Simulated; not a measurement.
# From density of states to photoemission: Nb₃Sn

Nb₃Sn, cubic, space group Pm3̄n (No. 223), with a = 5.282 Å. A PBEsol calculation by the program (a plane-wave cutoff of 420 eV and 6 × 6 × 6 k-points); the density of states was taken on 10 × 10 × 10 k-points. Each shell's density of states is weighted with its atomic cross section and its angular factor (linearly polarised light, analyser at 0°) and broadened (Gaussian of 0.2 eV, Lorentzian of 0.1 eV growing by 0.08 eV per eV of depth).

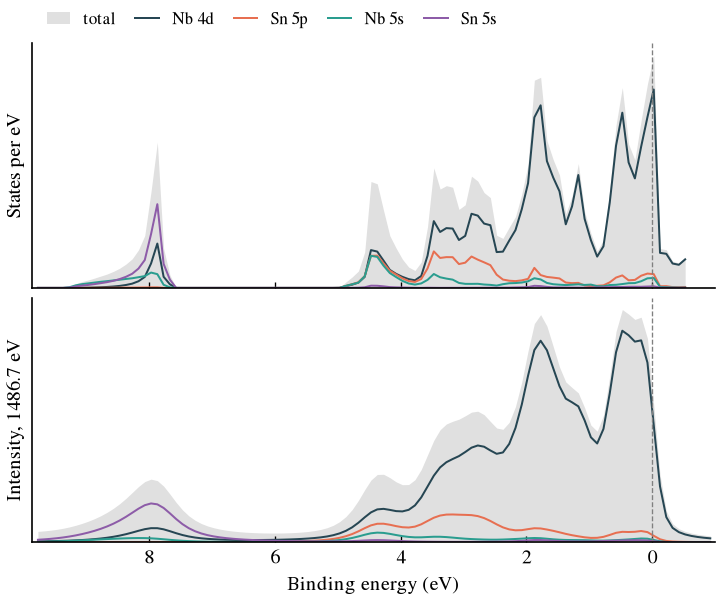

Of the intensity that the plotted states yield at 1486.7 eV no shell's share differs by more than 8 points from its share of the states, so the spectrum follows the density of states. In the plot the spectrum peaks at 0.5 eV (Nb 4d, 91 %), 1.8 eV (Nb 4d, 89 %), 2.8 eV (Nb 4d, 74 %), 4.3 eV (Nb 4d, 50 %) and 8.0 eV (Sn 5s, 62 %). Another strong line lies outside the plot: Sn 4d at 20.7 eV. Measured levels of such inner shells lie deeper. Spin–orbit coupling, left out here, splits the Sn 4d line.

Measured spectra hold satellites and a background too, and their peaks are shifted by self-energy effects. The run has no spin–orbit coupling, which matters for Sn.

Run time: 21 s on 4 threads of Arm Neoverse V2, shared host (SCF, bands and DOS, PBEsol, Nb3Sn, 8 atoms, k-mesh 6×6×6, cutoff 420 eV, dense mesh 10×10×10).
